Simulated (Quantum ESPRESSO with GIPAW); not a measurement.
# ¹⁹F powder pattern of CNSCl₂F₅ at rest

CNSCl₂F₅, triclinic, space group P1̄ (No. 2). GIPAW with PBEsol, as programmed for Quantum ESPRESSO, gave the shielding tensors, after the atoms had been relaxed in the given cell. The plot shows what one of the F sites, F(4), would give in a powder that doesn't spin, from the shielding tensor alone; couplings to other nuclei are left out, and 8.7 ppm of broadening is added. No reference line is used, so all values count from the isotropic shift.

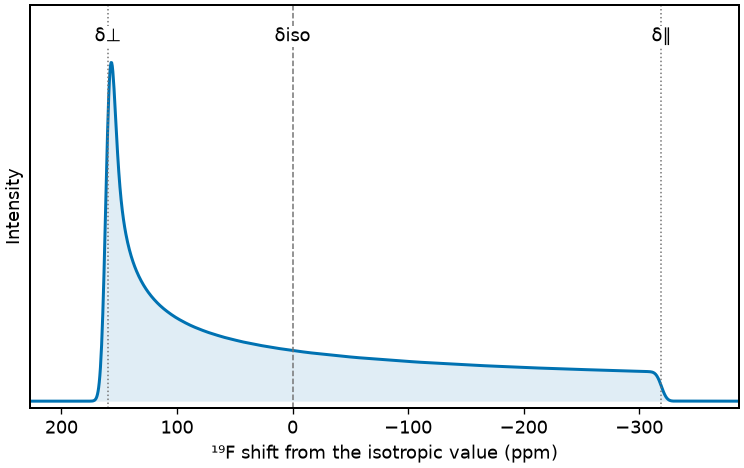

F(4) has one S at 1.60 Å. Two of the three principal shifts coincide, so the pattern has one high edge at δ⊥ = 159.6 ppm, where the field lies across the unique axis, and runs out at δ∥ = −319.3 ppm, where it lies along it. Far more crystallites have the axis across the field than along it, which is why the edge at δ⊥ is the high one. The span is 479.3 ppm and the skew 1.00. Fast spinning at the magic angle would gather all this into one line at zero, the mean of the three. The most shielded direction (δ₃₃) points along the short bond to S. The structure is taken as given: this run doesn't tell whether it is the form that the compound takes at room conditions.

Unless a measurement is named, the values are calculated.

Wall times in the study that this comes from, which may hold more runs than are used here (PBEsol, CSNCl2F5, 20 atoms, k-mesh 3×2×2, cutoff 55 Ry), all on 4 MPI ranks of Arm Neoverse V1, shared host:

| program | run | wall time |
| --- | --- | --- |
| Quantum ESPRESSO's pw.x | SCF | 2.3 min |
| Quantum ESPRESSO's gipaw.x | NMR shieldings | 23 min |

Each time is that of one step. Some steps read the files of earlier runs, which need not all be listed here.

[This study's Quantum ESPRESSO runs used a patched development version (8.0dev).]
